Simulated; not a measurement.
Molecular dynamics, with input and output: CH2GeO2

CH2GeO2, SMILES O=[C]1[O][GeH2]1, computed with RKS r2SCAN-rvv10/6-31G*.

The geometry comes from this level: PBE0-D4/def2-TZVP. Figures and captions count atoms from 1; the log counts them from 0 in places.

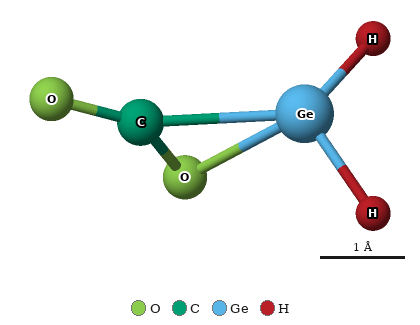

Figure 1. The input geometry (ball-and-stick view, seen at a tilt). Sticks mark near contacts. Bond lengths as drawn: C–Ge 1.98 Å, C–O 1.18 to 1.28 Å, Ge–H 1.54 Å and Ge–O 1.97 Å.

The input
```yaml
crystal:
  periodic: [false, false, false]
  atoms:
    - {symbol: O, position_ang: [1.429866, -1.552354, 0.975440]}
    - {symbol: C, position_ang: [0.596993, -0.928703, 0.424310]}
    - {symbol: O, position_ang: [-0.501203, -1.119123, -0.213374]}
    - {symbol: Ge, position_ang: [-0.126963, 0.814687, -0.159896]}
    - {symbol: H, position_ang: [-0.029770, 1.265306, -1.624664]}
    - {symbol: H, position_ang: [-1.326922, 1.456087, 0.551984]}
basis:
  gaussian: {orbitals: "6-31G*"}
hamiltonian: {xc: {name: r2SCAN}, dispersion: rvv10}
md: {timestep: 0.5 fs, n_steps: 50, ensemble: nvt_langevin, temperature: 500, initial_velocities: maxwell_boltzmann, friction: 0.01, seed: 354}
```

Hardware: 2 threads of Intel Xeon @ 2.50GHz, 180 GiB of memory available, shared host.

Launch command:
```bash
dft run in.yaml --threads 2 --pin off --events-out ev --progress --plain --max-ram 4352MiB
```

What the program printed
```
Functional definition: r2SCAN+rVV10
  name "r2SCAN+rVV10"
  cite "Furness, Kaplan, Ning, Perdew & Sun, J. Phys. Chem. Lett. 11, 8208 (2020) doi:10.1021/acs.jpclett.0c02405"
  cite "Furness, Kaplan, Ning, Perdew & Sun, J. Phys. Chem. Lett. 11, 9248 (2020) doi:10.1021/acs.jpclett.0c03077"
  cite "Vydrov & Van Voorhis, J. Chem. Phys. 133, 244103 (2010) doi:10.1063/1.3521275"
  cite "Sabatini, Gorni & de Gironcoli, Phys. Rev. B 87, 041108(R) (2013) doi:10.1103/PhysRevB.87.041108"
  cite "Ning et al., Phys. Rev. B 106, 075422 (2022) doi:10.1103/PhysRevB.106.075422"
  parent "r2scan"
  parameter k0 = 0.174
  parameter k1 = 0.065
  parameter a1 = 4.9479
  exchange = r2scan_x(k0 = k0, k1 = k1, a1 = a1)
  correlation = r2scan_c + rvv10(11.95, 0.0093)
880 factors; their error is unknown
mean field evaluation 1: about -61661.8975 eV, gradient 5.6e1 eV
mean field evaluation 2: about -61620.2291 eV, gradient 1.4e2 eV
mean field evaluation 4: about -61667.6882 eV, gradient 7.3e0 eV
mean field evaluation 8: about -61667.7944 eV, gradient 2.5e-1 eV
mean field evaluation 16: about -61667.7594 eV, gradient 9.2e-5 eV
mean field -61667.75940848 eV, -2266.2483583530 hartree, gradient 2.8e-5 eV, S^2 0.000000; 0 other end points of the search recorded, 0 dependent functions left out
the calculation of the forces begins
reference -61667.75941815 eV, -2266.2483587086 hartree; 28, 28 occupied and 56, 56 virtual orbitals, 880 factors
md step     0: t =     0.00 fs  T =   416.7 K  F+E_penalty+E_count = -61667.75940848 eV  E_kin = 0.323150 eV  (28 SCF iters)
these checks for a lower state are left out or cut short: starts, cluster_reference, orbital_swaps, neighbouring_geometries, increment
880 factors; their error is unknown
mean field -61667.75697474 eV, -2266.2482689146 hartree, gradient 2.2e-5 eV, S^2 0.000000; 0 other end points of the search recorded, 0 dependent functions left out
the calculation of the forces begins
reference -61667.75698440 eV, -2266.2482692698 hartree; 28, 28 occupied and 56, 56 virtual orbitals, 880 factors
md step     1: t =     0.50 fs  T =   435.6 K  F+E_penalty+E_count = -61667.75697474 eV  E_kin = 0.337856 eV  (31 SCF iters)
[... from here on the SCF iterations and repeated set-up lines of each step are left out, up to the last step ...]
md step     2: t =     1.00 fs  T =   416.4 K  F+E_penalty+E_count = -61667.74647702 eV  E_kin = 0.322964 eV  (31 SCF iters)
md step     3: t =     1.50 fs  T =   398.2 K  F+E_penalty+E_count = -61667.72981337 eV  E_kin = 0.308794 eV  (31 SCF iters)
md step     4: t =     2.00 fs  T =   401.6 K  F+E_penalty+E_count = -61667.70785001 eV  E_kin = 0.311464 eV  (31 SCF iters)
md step     5: t =     2.50 fs  T =   369.0 K  F+E_penalty+E_count = -61667.68269526 eV  E_kin = 0.286143 eV  (31 SCF iters)
md step     6: t =     3.00 fs  T =   332.9 K  F+E_penalty+E_count = -61667.65753336 eV  E_kin = 0.258191 eV  (31 SCF iters)
md step     7: t =     3.50 fs  T =   308.7 K  F+E_penalty+E_count = -61667.63579801 eV  E_kin = 0.239423 eV  (31 SCF iters)
md step     8: t =     4.00 fs  T =   296.4 K  F+E_penalty+E_count = -61667.61943401 eV  E_kin = 0.229889 eV  (31 SCF iters)
md step     9: t =     4.50 fs  T =   280.5 K  F+E_penalty+E_count = -61667.60815054 eV  E_kin = 0.217520 eV  (31 SCF iters)
md step    10: t =     5.00 fs  T =   267.0 K  F+E_penalty+E_count = -61667.60270859 eV  E_kin = 0.207075 eV  (31 SCF iters)
md step    11: t =     5.50 fs  T =   246.5 K  F+E_penalty+E_count = -61667.60346107 eV  E_kin = 0.191192 eV  (31 SCF iters)
md step    12: t =     6.00 fs  T =   260.6 K  F+E_penalty+E_count = -61667.60975406 eV  E_kin = 0.202074 eV  (32 SCF iters)
md step    13: t =     6.50 fs  T =   262.7 K  F+E_penalty+E_count = -61667.61987127 eV  E_kin = 0.203736 eV  (31 SCF iters)
md step    14: t =     7.00 fs  T =   254.8 K  F+E_penalty+E_count = -61667.63195839 eV  E_kin = 0.197600 eV  (31 SCF iters)
md step    15: t =     7.50 fs  T =   277.5 K  F+E_penalty+E_count = -61667.64572662 eV  E_kin = 0.215219 eV  (31 SCF iters)
md step    16: t =     8.00 fs  T =   295.2 K  F+E_penalty+E_count = -61667.65902691 eV  E_kin = 0.228962 eV  (31 SCF iters)
md step    17: t =     8.50 fs  T =   298.6 K  F+E_penalty+E_count = -61667.66915639 eV  E_kin = 0.231552 eV  (31 SCF iters)
md step    18: t =     9.00 fs  T =   318.9 K  F+E_penalty+E_count = -61667.67451161 eV  E_kin = 0.247356 eV  (30 SCF iters)
md step    19: t =     9.50 fs  T =   272.4 K  F+E_penalty+E_count = -61667.67370840 eV  E_kin = 0.211263 eV  (31 SCF iters)
md step    20: t =    10.00 fs  T =   276.0 K  F+E_penalty+E_count = -61667.66714557 eV  E_kin = 0.214036 eV  (33 SCF iters)
md step    21: t =    10.50 fs  T =   285.0 K  F+E_penalty+E_count = -61667.65476985 eV  E_kin = 0.221049 eV  (32 SCF iters)
md step    22: t =    11.00 fs  T =   262.4 K  F+E_penalty+E_count = -61667.63759270 eV  E_kin = 0.203525 eV  (32 SCF iters)
md step    23: t =    11.50 fs  T =   223.8 K  F+E_penalty+E_count = -61667.61764302 eV  E_kin = 0.173578 eV  (32 SCF iters)
md step    24: t =    12.00 fs  T =   193.3 K  F+E_penalty+E_count = -61667.59829415 eV  E_kin = 0.149940 eV  (33 SCF iters)
md step    25: t =    12.50 fs  T =   187.8 K  F+E_penalty+E_count = -61667.58310396 eV  E_kin = 0.145627 eV  (32 SCF iters)
md step    26: t =    13.00 fs  T =   184.0 K  F+E_penalty+E_count = -61667.57387363 eV  E_kin = 0.142734 eV  (32 SCF iters)
md step    27: t =    13.50 fs  T =   209.8 K  F+E_penalty+E_count = -61667.57165699 eV  E_kin = 0.162693 eV  (32 SCF iters)
md step    28: t =    14.00 fs  T =   230.3 K  F+E_penalty+E_count = -61667.57563251 eV  E_kin = 0.178623 eV  (33 SCF iters)
md step    29: t =    14.50 fs  T =   249.2 K  F+E_penalty+E_count = -61667.58567683 eV  E_kin = 0.193295 eV  (32 SCF iters)
md step    30: t =    15.00 fs  T =   290.4 K  F+E_penalty+E_count = -61667.59754273 eV  E_kin = 0.225255 eV  (31 SCF iters)
md step    31: t =    15.50 fs  T =   319.5 K  F+E_penalty+E_count = -61667.60757031 eV  E_kin = 0.247760 eV  (32 SCF iters)
md step    32: t =    16.00 fs  T =   308.0 K  F+E_penalty+E_count = -61667.61511061 eV  E_kin = 0.238840 eV  (32 SCF iters)
md step    33: t =    16.50 fs  T =   335.0 K  F+E_penalty+E_count = -61667.61919397 eV  E_kin = 0.259820 eV  (32 SCF iters)
md step    34: t =    17.00 fs  T =   311.0 K  F+E_penalty+E_count = -61667.61930610 eV  E_kin = 0.241206 eV  (32 SCF iters)
md step    35: t =    17.50 fs  T =   302.3 K  F+E_penalty+E_count = -61667.61595948 eV  E_kin = 0.234427 eV  (32 SCF iters)
md step    36: t =    18.00 fs  T =   298.2 K  F+E_penalty+E_count = -61667.61022583 eV  E_kin = 0.231276 eV  (32 SCF iters)
md step    37: t =    18.50 fs  T =   325.7 K  F+E_penalty+E_count = -61667.60244811 eV  E_kin = 0.252626 eV  (29 SCF iters)
md step    38: t =    19.00 fs  T =   313.9 K  F+E_penalty+E_count = -61667.59428772 eV  E_kin = 0.243458 eV  (31 SCF iters)
md step    39: t =    19.50 fs  T =   293.9 K  F+E_penalty+E_count = -61667.58589660 eV  E_kin = 0.227905 eV  (31 SCF iters)
md step    40: t =    20.00 fs  T =   269.1 K  F+E_penalty+E_count = -61667.57789371 eV  E_kin = 0.208742 eV  (32 SCF iters)
md step    41: t =    20.50 fs  T =   280.4 K  F+E_penalty+E_count = -61667.57213446 eV  E_kin = 0.217468 eV  (32 SCF iters)
md step    42: t =    21.00 fs  T =   276.0 K  F+E_penalty+E_count = -61667.56827893 eV  E_kin = 0.214054 eV  (32 SCF iters)
md step    43: t =    21.50 fs  T =   281.2 K  F+E_penalty+E_count = -61667.56632496 eV  E_kin = 0.218100 eV  (31 SCF iters)
md step    44: t =    22.00 fs  T =   292.9 K  F+E_penalty+E_count = -61667.56719982 eV  E_kin = 0.227171 eV  (31 SCF iters)
md step    45: t =    22.50 fs  T =   287.4 K  F+E_penalty+E_count = -61667.57100056 eV  E_kin = 0.222897 eV  (31 SCF iters)
md step    46: t =    23.00 fs  T =   295.4 K  F+E_penalty+E_count = -61667.57686793 eV  E_kin = 0.229075 eV  (31 SCF iters)
md step    47: t =    23.50 fs  T =   313.3 K  F+E_penalty+E_count = -61667.58483562 eV  E_kin = 0.242983 eV  (31 SCF iters)
md step    48: t =    24.00 fs  T =   319.1 K  F+E_penalty+E_count = -61667.59493633 eV  E_kin = 0.247486 eV  (31 SCF iters)
md step    49: t =    24.50 fs  T =   363.1 K  F+E_penalty+E_count = -61667.60545022 eV  E_kin = 0.281600 eV  (31 SCF iters)
these checks for a lower state are left out or cut short: starts, cluster_reference, orbital_swaps, neighbouring_geometries, increment
880 factors; their error is unknown
mean field -61667.61286850 eV, -2266.2429731079 hartree, gradient 2.2e-5 eV, S^2 0.000000; 0 other end points of the search recorded, 0 dependent functions left out
the calculation of the forces begins
reference -61667.61287813 eV, -2266.2429734620 hartree; 28, 28 occupied and 56, 56 virtual orbitals, 880 factors
880 factors; their error is unknown
mean field evaluation 416: about -61667.6431 eV, gradient 2.9e-1 eV
mean field -61667.61286850 eV, -2266.2429731079 hartree, gradient 2.2e-5 eV, S^2 0.000000; 1 other end points of the search recorded, 0 dependent functions left out
the calculation of the forces begins
reference -61667.61287813 eV, -2266.2429734620 hartree; 28, 28 occupied and 56, 56 virtual orbitals, 880 factors
md step    50: t =    25.00 fs  T =   397.8 K  F+E_penalty+E_count = -61667.61286850 eV  E_kin = 0.308490 eV  (29 SCF iters)
```

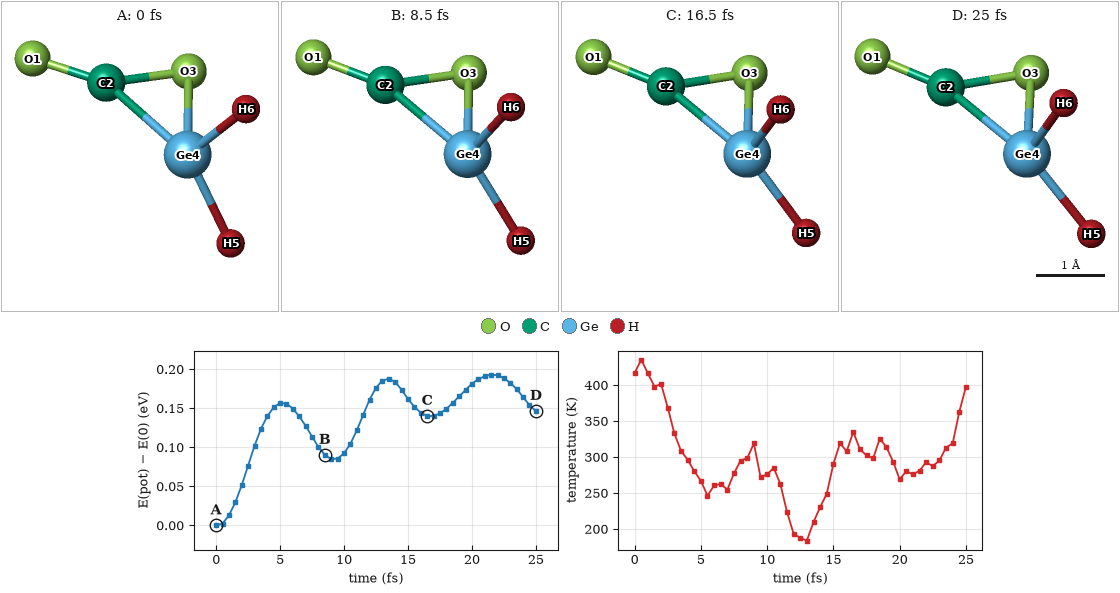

Figure 2. Frames of the molecular dynamics (ball-and-stick, seen at a tilt) above the curves, on which the letters mark them. The trajectory kept here has 51 frames over 25 fs. The temperature starts at 417 K, ranges from 184 to 436 K and averages 290 K over the second half. The potential energy ends 0.147 eV above its first value. After an unweighted best fit of the last frame on the first, the root-mean-square displacement is 0.15 Å.

```
Total energy: -61667.61287813 eV, -2266.2429734620 hartree
Atom 0 at     1.322534    -1.613150     1.030630 Å, force     0.252649    -0.440415    -0.252032 eV/Å
Atom 1 at     0.618227    -0.952496     0.339421 Å, force    -0.668140     0.278896     0.104944 eV/Å
Atom 2 at    -0.502358    -1.051979    -0.346448 Å, force     0.242490    -0.827399     0.324805 eV/Å
Atom 3 at    -0.058814     0.815385    -0.127669 Å, force    -0.386692     1.639337     0.308273 eV/Å
Atom 4 at    -0.194269     1.445826    -1.542080 Å, force     0.105846    -0.131718     0.171482 eV/Å
Atom 5 at    -1.095701     1.523959     0.884868 Å, force     0.453847    -0.518701    -0.657472 eV/Å
Dipole moment:    -0.145673     0.590066    -0.189676 e Å
```

Trajectory as extended XYZ (Å, eV, eV/Å), 15 of the 51 frames kept, from step=0 to step=50
```
6
Properties=species:S:1:pos:R:3:forces:R:3 step=0 time_fs=0.0 energy=-61667.75941 temperature=416.7
O     1.4299   -1.5524    0.9754    0.9871  -0.7099   0.6502
C     0.5970   -0.9287    0.4243   -0.3394   0.5570  -0.2503
O    -0.5012   -1.1191   -0.2134   -0.6738  -0.3943  -0.3673
Ge   -0.1270    0.8147   -0.1599    0.2392   0.5408   0.0950
H    -0.0298    1.2653   -1.6247   -0.0713  -0.0020  -0.1230
H    -1.3269    1.4561    0.5520   -0.1417   0.0084  -0.0046
6
Properties=species:S:1:pos:R:3:forces:R:3 step=4 time_fs=2.0 energy=-61667.70785 temperature=401.6
O     1.4168   -1.5652    0.9788    0.5040  -0.2255   0.3363
C     0.5955   -0.9135    0.4242    0.3006  -0.1316   0.0860
O    -0.4966   -1.1111   -0.2259   -0.7992  -0.3284  -0.3357
Ge   -0.1252    0.8129   -0.1569    0.4162   0.9108  -1.1812
H    -0.0515    1.2911   -1.7004   -0.0880  -0.3117   1.0155
H    -1.2766    1.4759    0.5894   -0.3336   0.0864   0.0790
6
Properties=species:S:1:pos:R:3:forces:R:3 step=7 time_fs=3.5 energy=-61667.63580 temperature=308.7
O     1.4088   -1.5753    0.9796    0.1871   0.1354   0.1233
C     0.5969   -0.9013    0.4242    0.6234  -0.6735   0.2583
O    -0.4933   -1.1058   -0.2360   -0.7656  -0.2358  -0.2568
Ge   -0.1235    0.8114   -0.1544    0.3259   1.1472  -1.6424
H    -0.0630    1.3089   -1.7393   -0.0754  -0.4331   1.4860
H    -1.2492    1.4897    0.6252   -0.2954   0.0599   0.0316
6
Properties=species:S:1:pos:R:3:forces:R:3 step=11 time_fs=5.5 energy=-61667.60346 temperature=246.5
O     1.3984   -1.5861    0.9806    0.2117   0.1947   0.1364
C     0.6032   -0.8922    0.4248    0.3652  -0.8911   0.0453
O    -0.4908   -1.0986   -0.2505   -0.5038  -0.1283  -0.0259
Ge   -0.1197    0.8094   -0.1524    0.1493   1.2438  -1.6617
H    -0.0826    1.3098   -1.7456   -0.0351  -0.4174   1.5897
H    -1.2115    1.5027    0.6804   -0.1873  -0.0017  -0.0840
6
Properties=species:S:1:pos:R:3:forces:R:3 step=14 time_fs=7.0 energy=-61667.63196 temperature=254.8
O     1.3898   -1.5911    0.9809    0.4471   0.0135   0.3093
C     0.6059   -0.8897    0.4264    0.0247  -0.7771  -0.2399
O    -0.4891   -1.0943   -0.2594   -0.3869  -0.0874   0.1000
Ge   -0.1153    0.8085   -0.1516   -0.0385   1.2461  -1.2733
H    -0.0991    1.2971   -1.7169    0.0031  -0.3015   1.3258
H    -1.1867    1.5149    0.7204   -0.0495  -0.0936  -0.2220
6
Properties=species:S:1:pos:R:3:forces:R:3 step=18 time_fs=9.0 energy=-61667.67451 temperature=318.9
O     1.3785   -1.5942    0.9819    0.7964  -0.2876   0.5588
C     0.6073   -0.8893    0.4253   -0.3945  -0.5440  -0.5644
O    -0.4878   -1.0920   -0.2704   -0.2949  -0.0389   0.2013
Ge   -0.1091    0.8079   -0.1495   -0.2764   1.0756  -0.2235
H    -0.1156    1.2690   -1.6436    0.0351   0.0159   0.4396
H    -1.1608    1.5267    0.7688    0.1344  -0.2211  -0.4117
6
Properties=species:S:1:pos:R:3:forces:R:3 step=21 time_fs=10.5 energy=-61667.65477 temperature=285.0
O     1.3709   -1.5955    0.9827    0.9462  -0.4220   0.6699
C     0.6070   -0.8883    0.4232   -0.5114  -0.4573  -0.6748
O    -0.4858   -1.0899   -0.2783   -0.3096  -0.0324   0.2282
Ge   -0.1042    0.8080   -0.1480   -0.2673   0.7741   0.7178
H    -0.1248    1.2462   -1.5845    0.0449   0.3450  -0.5398
H    -1.1320    1.5287    0.7901    0.0972  -0.2074  -0.4013
6
Properties=species:S:1:pos:R:3:forces:R:3 step=25 time_fs=12.5 energy=-61667.58310 temperature=187.8
O     1.3619   -1.5987    0.9829    1.0648  -0.5383   0.7527
C     0.6068   -0.8888    0.4181   -0.6486  -0.3978  -0.7881
O    -0.4856   -1.0879   -0.2889   -0.2676  -0.0035   0.2891
Ge   -0.0972    0.8085   -0.1453   -0.0411   0.2939   1.5420
H    -0.1371    1.2342   -1.5299    0.0445   0.6940  -1.6207
H    -1.0866    1.5214    0.7993   -0.1520  -0.0482  -0.1751
6
Properties=species:S:1:pos:R:3:forces:R:3 step=29 time_fs=14.5 energy=-61667.58568 temperature=249.2
O     1.3533   -1.6048    0.9859    0.8346  -0.3401   0.5589
C     0.6059   -0.8893    0.4099   -0.4354  -0.6648  -0.6138
O    -0.4872   -1.0844   -0.2999   -0.2264  -0.0007   0.3373
Ge   -0.0903    0.8087   -0.1415    0.2473   0.2049   0.9470
H    -0.1516    1.2524   -1.5302    0.0668   0.6244  -1.3821
H    -1.0424    1.5123    0.8010   -0.4870   0.1763   0.1527
6
Properties=species:S:1:pos:R:3:forces:R:3 step=32 time_fs=16.0 energy=-61667.61511 temperature=308.0
O     1.3470   -1.6100    0.9918    0.4970  -0.0565   0.2672
C     0.6041   -0.8920    0.4019   -0.0787  -0.9661  -0.3120
O    -0.4888   -1.0811   -0.3077   -0.2437  -0.0541   0.3395
Ge   -0.0857    0.8082   -0.1382    0.4613   0.4260  -0.2860
H    -0.1734    1.2877   -1.5639    0.1249   0.2961  -0.4410
H    -1.0118    1.5082    0.7996   -0.7607   0.3547   0.4323
6
Properties=species:S:1:pos:R:3:forces:R:3 step=36 time_fs=18.0 energy=-61667.61023 temperature=298.2
O     1.3395   -1.6139    1.0016    0.0788   0.2778  -0.1321
C     0.6015   -0.8980    0.3893    0.4259  -1.2838   0.1801
O    -0.4903   -1.0765   -0.3156   -0.3471  -0.1773   0.2528
Ge   -0.0796    0.8083   -0.1342    0.2862   1.0994  -1.3293
H    -0.2050    1.3496   -1.6168    0.2176  -0.1629   0.6824
H    -1.0043    1.5180    0.8137   -0.6614   0.2468   0.3460
6
Properties=species:S:1:pos:R:3:forces:R:3 step=39 time_fs=19.5 energy=-61667.58590 temperature=293.9
O     1.3346   -1.6156    1.0089   -0.1199   0.3857  -0.3639
C     0.6015   -0.9060    0.3780    0.6273  -1.3043   0.4734
O    -0.4913   -1.0714   -0.3220   -0.3976  -0.3259   0.1835
Ge   -0.0749    0.8088   -0.1322   -0.0779   1.6747  -1.3893
H    -0.2242    1.3901   -1.6413    0.2608  -0.3795   1.1135
H    -1.0200    1.5338    0.8387   -0.2927  -0.0507  -0.0172
6
Properties=species:S:1:pos:R:3:forces:R:3 step=43 time_fs=21.5 energy=-61667.56632 temperature=281.2
O     1.3303   -1.6149    1.0172   -0.0191   0.1206  -0.3610
C     0.6071   -0.9218    0.3646    0.2246  -0.7999   0.3792
O    -0.4942   -1.0638   -0.3319   -0.1983  -0.5217   0.2415
Ge   -0.0687    0.8106   -0.1305   -0.4325   2.0579  -0.9970
H    -0.2283    1.4202   -1.6424    0.2512  -0.4640   1.2149
H    -1.0520    1.5477    0.8738    0.1741  -0.3929  -0.4776
6
Properties=species:S:1:pos:R:3:forces:R:3 step=46 time_fs=23.0 energy=-61667.57687 temperature=295.4
O     1.3271   -1.6135    1.0226    0.1345  -0.1611  -0.2799
C     0.6120   -0.9341    0.3550   -0.2192  -0.3130   0.2056
O    -0.4980   -1.0575   -0.3386    0.0163  -0.6617   0.3001
Ge   -0.0642    0.8124   -0.1290   -0.5479   2.0745  -0.4984
H    -0.2156    1.4358   -1.6115    0.2026  -0.4028   0.9538
H    -1.0789    1.5468    0.8891    0.4136  -0.5359  -0.6811
6
Properties=species:S:1:pos:R:3:forces:R:3 step=50 time_fs=25.0 energy=-61667.61287 temperature=397.8
O     1.3225   -1.6132    1.0306    0.2526  -0.4404  -0.2520
C     0.6182   -0.9525    0.3394   -0.6681   0.2789   0.1049
O    -0.5024   -1.0520   -0.3464    0.2425  -0.8274   0.3248
Ge   -0.0588    0.8154   -0.1277   -0.3867   1.6393   0.3083
H    -0.1943    1.4458   -1.5421    0.1058  -0.1317   0.1715
H    -1.0957    1.5240    0.8849    0.4538  -0.5187  -0.6575
```

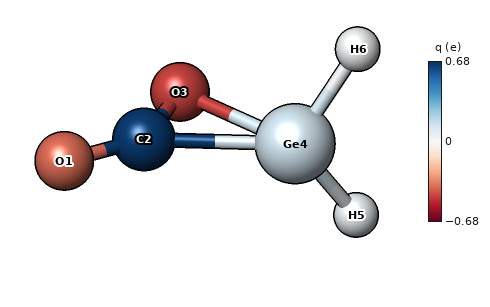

Figure 3. Mulliken charges, as the colour of each atom (ball-and-stick view, seen at a tilt; atoms are numbered from 1 in the order of the input). By element: O −0.46 to −0.38, C +0.65, Ge +0.13 and H +0.02 to +0.05 e.

Results in brief

| quantity | value |
| --- | --- |
| outcome | finished |
| mean temperature over the second half | 290 K |
| trajectory | 50 steps, 25 fs |
| ensemble | nvt_langevin |
| temperature in the input | 500 K |
| time step | 0.5 fs |
| potential energy (last step) | −61667.6129 eV |
| SCF solution under orbital rotations (last step) | stable |
| largest force (length of the vector) (last step) | 1.712 eV/Å |
| dipole moment (last step) | 3.06 D |
| wall time | 5 min (CPU time 9.5 min) |
| peak memory | 0.34 GiB |

So short a trajectory is not equilibrated. The logged temperature at the start can lie below the typed one, since it is counted over all degrees of freedom. The temperature stays far from the 500 K of the thermostat over the second half: the run isn't equilibrated.
